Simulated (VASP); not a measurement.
# How the atoms of SiC vibrate

Moissanite (SiC, space group P6₃mc, No. 186), with a = 3.060 Å and c = 5.021 Å. Drawn are two of the zone-centre modes. The arrows give direction and relative size of each atom's displacement. Modes computed with PBEsol+D3(BJ) in VASP (12 × 12 × 6 k-points), at the computed lattice constants.

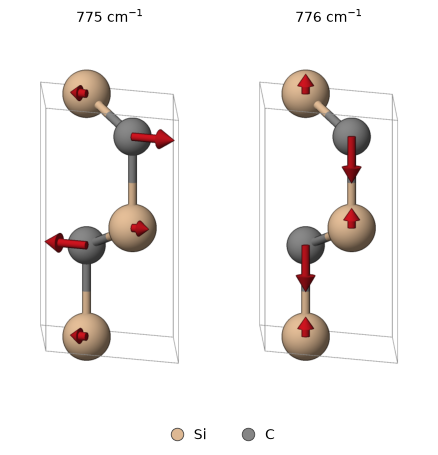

The mode at 775 cm⁻¹ is twofold, so the motion can also point elsewhere; in it C has 73 % of the kinetic energy. The mode at 776 cm⁻¹: C has 70 % of the kinetic energy.

Measured cost: 3.3 min on 8 MPI ranks of AMD EPYC 7R43 (Zen 3), shared host (VASP, finite displacements, PBEsol+D3(BJ), SiC, 4 atoms, k-mesh 12×12×6, cutoff 520 eV).
